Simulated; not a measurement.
**Run report: ThRhSi₃, single-point calculation**

System: ThRhSi₃ (5 atoms in the cell).
Method: DFT, r2SCAN, plane waves, PAW, no spin polarisation.

The structure derives from a Materials Project entry. Figures and captions count atoms from 1; the log counts them from 0 in places.

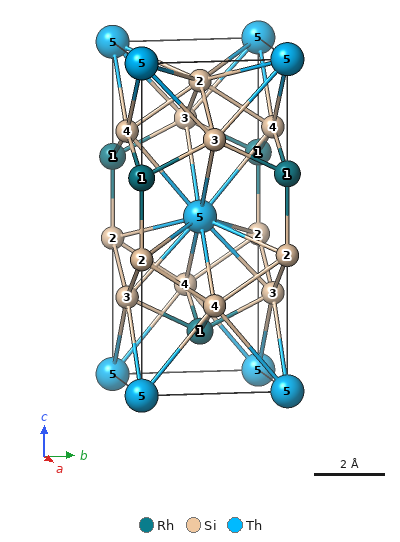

The structure (ball-and-stick view of the cell 2 times as large as that of the calculation, set on its symmetry axes, seen slightly off an axis; atoms are numbered from 1 in the order of the input).

**Results in brief**

- outcome: converged
- space group (tolerance 0.01 Å): I4mm (107)
- electrons treated: 41
- free energy: −21581.1897 eV
- Fermi energy: 14.578 eV
- pressure: −1.33 GPa
- largest force (length of the vector): 0.096 eV/Å
- hardware: 8 threads of Arm Neoverse V2, 24 GiB of memory available, shared host
- wall time: 3.8 s (CPU time 28 s)
- peak memory: 0.69 GiB

**Remarks**

Settings chosen away from the usual ones: hamiltonian.xc = "r2scan". The program warns: the cutoff is below the recommended one. Spin–orbit coupling is left out, which matters for Th.

**Input file**
```yaml
crystal:
  lattice:
    - [-2.139440938208, 2.139440938208, 4.835783783719]
    - [2.139440938208, -2.139440938208, 4.835783783719]
    - [2.139440938208, 2.139440938208, -4.835783783719]
  atoms:
    - { symbol: Rh, position: [0.6553715829527, 0.6553715829527, -1.247651434047e-33] }
    - { symbol: Si, position: [0.4096997627739, 0.4096997627739, -1.346104040375e-33] }
    - { symbol: Si, position: [0.2642347526068, 0.7642347526068, 0.5] }
    - { symbol: Si, position: [0.7642347526068, 0.2642347526068, 0.5] }
    - { symbol: Th, position: [1.00045915886, 1.00045915886, -8.745334927191e-34] }
basis:
  ecutwfc: 420
  ecutrho_ratio: 4
kpoints:
  mp_grid: { grid: [8, 8, 8] }
hamiltonian:
  xc: r2scan
scf:
  occupations: { method: gaussian, width: 0.05 }
output:
  forces: true
  stress: true
```

Launch command:
```bash
dft run input.yaml --threads 8 --pin off --max-ram 12288MiB --backend cpu --events-out ev --progress --plain --runs-dir out
```

**Log**
```
Warning: basis.ecutwfc = 420 eV is below the records' recommended 500 eV, and the density's cutoff is lower with it unless basis.ecutrho_ratio is high enough to keep the records' density cutoff: compare with a run at a higher cutoff
Warning: basis.ecutrho_ratio = 4 (ecutrho = 1680 eV) is below the records' recommended 2000 eV
Engine: dft, aarch64-unknown-linux-gnu
Pseudopotentials: kind: paw
Pseudopotential: Rh, paw, valence charge 17, recommended cutoff 500 eV (meta_gga), Rh.paw
Pseudopotential: Si, paw, valence charge 4, recommended cutoff 500 eV (meta_gga), Si.paw
Pseudopotential: Th, paw, valence charge 12, recommended cutoff 500 eV (meta_gga), Th.paw
Functional definition: r2SCAN
  parameter k0 = 0.174
  parameter k1 = 0.065
  parameter a1 = 4.9479
  exchange = r2scan_x(k0 = k0, k1 = k1, a1 = a1)
  correlation = r2scan_c
Crystal: 5 atoms, lattice volume = 88.538 Å³
Basis set: ecut = 420 eV, 1737 PW (Γ), exchange–correlation on 160×160×160 points (64 copies of the dense FFT grid, shifted against one another)
Bands: 26, of which v1, the nominal top of the filled ones, is band 21 counted from 1 (20 counted from 0)
Symmetry: 8 space group operations
Space group: I4mm (ITA 107), of the structure as read, at distance tolerance 4.5e-5 Å
k-points: 59 of 512 (time reversal used)
Non-local potential: Rh, projectors of the file, l = 0: 3, l = 1: 2, l = 2: 2, l = 3: 1
Non-local potential: Si, projectors of the file, l = 0: 2, l = 1: 2, l = 2: 2
Non-local potential: Th, projectors of the file, l = 0: 3, l = 1: 2, l = 2: 2, l = 3: 3
PAW form: soft (Blöchl's): semilocal exchange-correlation on the pseudo side does not see the compensation charge
PAW frozen core: Rh, regenerated for the run's functional (the file was generated under x = pbe(κ = 0.804, μ = 0.2195149727645171), c = pbe(β = 0.06672455060314922))
PAW frozen core: Si, regenerated for the run's functional (the file was generated under x = pbe(κ = 0.804, μ = 0.2195149727645171), c = pbe(β = 0.06672455060314922))
PAW frozen core: Th, regenerated for the run's functional (the file was generated under x = pbe(κ = 0.804, μ = 0.2195149727645171), c = pbe(β = 0.06672455060314922))
PAW one-centre angular grid: Rh, 590 points (default); XC on 160 Gauss nodes
PAW one-centre angular grid: Si, 302 points (default); XC on 160 Gauss nodes
PAW one-centre angular grid: Th, 974 points (default); XC on 160 Gauss nodes
Initial density: superposition of atomic densities (neutral atoms: chi_scale 0, normalization atom), corrected by the library's trained network
Initial wavefunctions: pseudopotential atomic-orbital guess
Functional: x = r2scan, c = r2scan; τ floored in thin density (d = 2e-4 eV/Å³)
SCF iter   1: F=—  HF=-21581.128013 eV  |F-HF|=—  |Δ(HF+E_count)|=         —  Δρ=1.06e-2  dr2=2.16e-1  dr2_τ=5.14e-2  ethr=1.77e-3  ⟨swp⟩=5.4  Hψ=6959  notcnv=0
preconditioner: auto → Kerker (q_TF=auto, 2.400 Å⁻¹)  [metal: Δε(μ)=0.040 eV  Ē_g=9.166 eV  σ=0.050 eV  W_gap=0.38  n_scr=14 (ndim 8)  ℏωp=22.0 eV  f_vac=0.000  D(μ)=1.47/eV (n_scr^D=10)]
SCF iter   2: F=—  HF=-21581.190347 eV  |F-HF|=—  |Δ(HF+E_count)|=   6.23e-2  Δρ=6.51e-3  dr2=4.02e-2  dr2_τ=6.53e-3  ethr=5.26e-4  ⟨swp⟩=2.9  Hψ=3120  notcnv=0  defer=73
preconditioner: auto → none  [insulator: Δε(μ)=0.073 eV  Ē_g=9.070 eV  σ=0.050 eV  W_gap=0.60  n_scr=14 (ndim 8)  ℏωp=22.0 eV  f_vac=0.000  D(μ)=1.29/eV (n_scr^D=10)  ε∞_Penn≈6.9]
SCF iter   3: F=—  HF=-21581.190987 eV  |F-HF|=—  |Δ(HF+E_count)|=   6.40e-4  Δρ=3.02e-3  dr2=1.58e-2  dr2_τ=9.77e-4  ethr=9.80e-5  ⟨swp⟩=3.2  Hψ=2865  notcnv=0  defer=73
SCF iter   4: F=—  HF=-21581.189271 eV  |F-HF|=—  |Δ(HF+E_count)|=   1.72e-3  Δρ=1.69e-3  dr2=3.31e-3  dr2_τ=1.39e-4  ethr=3.85e-5  ⟨swp⟩=2.4  Hψ=2560  notcnv=0  defer=73
SCF iter   5: F=—  HF=-21581.189533 eV  |F-HF|=—  |Δ(HF+E_count)|=   2.62e-4  Δρ=7.96e-4  dr2=5.62e-4  dr2_τ=1.22e-5  ethr=8.08e-6  ⟨swp⟩=2.1  Hψ=2067  notcnv=0  defer=73
SCF iter   6: F=—  HF=-21581.189674 eV  |F-HF|=—  |Δ(HF+E_count)|=   1.40e-4  Δρ=2.36e-4  dr2=5.44e-5  dr2_τ=2.28e-6  ethr=1.37e-6  ⟨swp⟩=2.0  Hψ=2147  notcnv=0  defer=73
SCF iter   7: F=—  HF=-21581.189707 eV  |F-HF|=—  |Δ(HF+E_count)|=   3.35e-5  Δρ=6.48e-5  dr2=2.79e-6  dr2_τ=8.85e-8  ethr=1.33e-7  ⟨swp⟩=2.0  Hψ=2406  notcnv=0  defer=72
SCF iter   8: F=—  HF=-21581.189711 eV  |F-HF|=—  |Δ(HF+E_count)|=   3.92e-6  Δρ=2.35e-5  dr2=6.90e-7  dr2_τ=2.77e-8  ethr=6.80e-9  ⟨swp⟩=2.0  Hψ=2376  notcnv=0  defer=72
SCF iter   9: F=-21581.189711 eV  HF=-21581.189711 eV  |F-HF|=5.35e-8  |Δ(HF+E_count)|=   3.24e-7  Δρ=7.59e-6  dr2=3.80e-8  dr2_τ=1.03e-9  ethr=2.44e-10  ⟨swp⟩=3.1  Hψ=6327  notcnv=0
SCF 1 converged in 9 iterations: F = -21581.189711 eV  dr2 = 3.80e-8
  greatest PAW one-centre occupation: 1.000 electrons in one spin orbital (limit 2), on the Rh atom at site 0 (counted from 0), in its partial waves of l = 1
SCF converged after 9 iterations
Free energy (F): -21581.189711 eV
Harris-Foulkes:  -21581.189711 eV  (|F-HF|=5.35e-8)
Internal energy: -21581.188035 eV  (E = F + TS)
E sigma→0 (E₀):  -21581.188873 eV
Entropy (-TS):   -0.001677 eV (-0.335 meV/atom)
Fermi energy:    14.578387 eV
--- Per-component energies (eV) ---
  E_band       = -167.208506
  E_kinetic    = 927.083365
  E_local      = -3050.961746  (includes V_loc(G=0)·N_el)
  E_nonlocal   = 583.106854
  E_hartree    = 1163.269513
  E_xc         = -748.525556
  E_vxc        = -666.574475  (∫ρ·V_xc dr)
  E_paw        = -17237.412368  (= ΣΔE_a)
  E_vpaw       = -324.448932  (= ΣTr[D̂ρ^β])
  E_aug_tail   = 0.000925  (compensation charges beyond the density's cutoff)
  E_vtau       = 38.048910  (kinetic-family band-sum trace: ∫τ·v_τ [+ j·A + Jᵃ·Aᵃ] dr)
  E_ewald      = -3217.297563
  E_core_change = -0.451459  (= ΣΔE_core)
  E_smearing   = -0.001677  (= −TS)
  E_closure    = -0.000000  (closes the sum)
  Σ components = -21581.189711   (vs F -21581.189711, Δ=0.00e0)
--- Forces (eV/Å), atoms counted from 1 ---
  atom   1  Rh     0.00000000     0.00000000     0.09640612
  atom   2  Si     0.00000000    -0.00000000     0.03694635
  atom   3  Si    -0.00000000     0.00000000    -0.02445854
  atom   4  Si     0.00000000    -0.00000000    -0.02445854
  atom   5  Th    -0.00000000     0.00000000    -0.08453705
  max |Σ_I F_I| component: 1.02e-4 eV/Å
--- Stress (GPa, compression-positive) ---
       -1.343003       0.000000      -0.000000
        0.000000      -1.343003      -0.000000
       -0.000000       0.000000      -1.292394
  P = ⅓ Tr σ = -1.3261 GPa (-13.261 kbar)
```

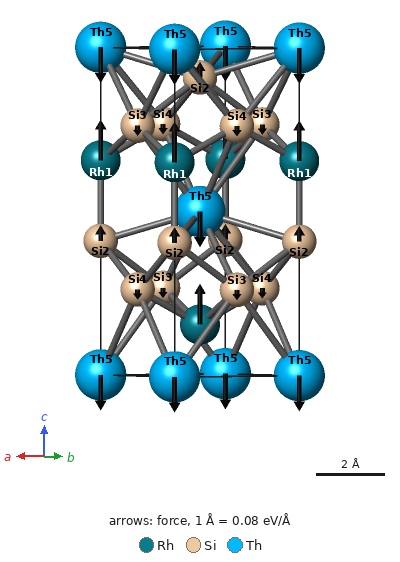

Forces on the atoms as black arrows (ball-and-stick view of the cell 2 times as large as that of the calculation, set on its symmetry axes, seen at an oblique angle; atoms are numbered from 1 in the order of the input). The largest act on Rh1 (0.10 eV/Å); Th5 (0.08 eV/Å); Si2 (0.04 eV/Å). The geometry is not a stationary point of this energy.
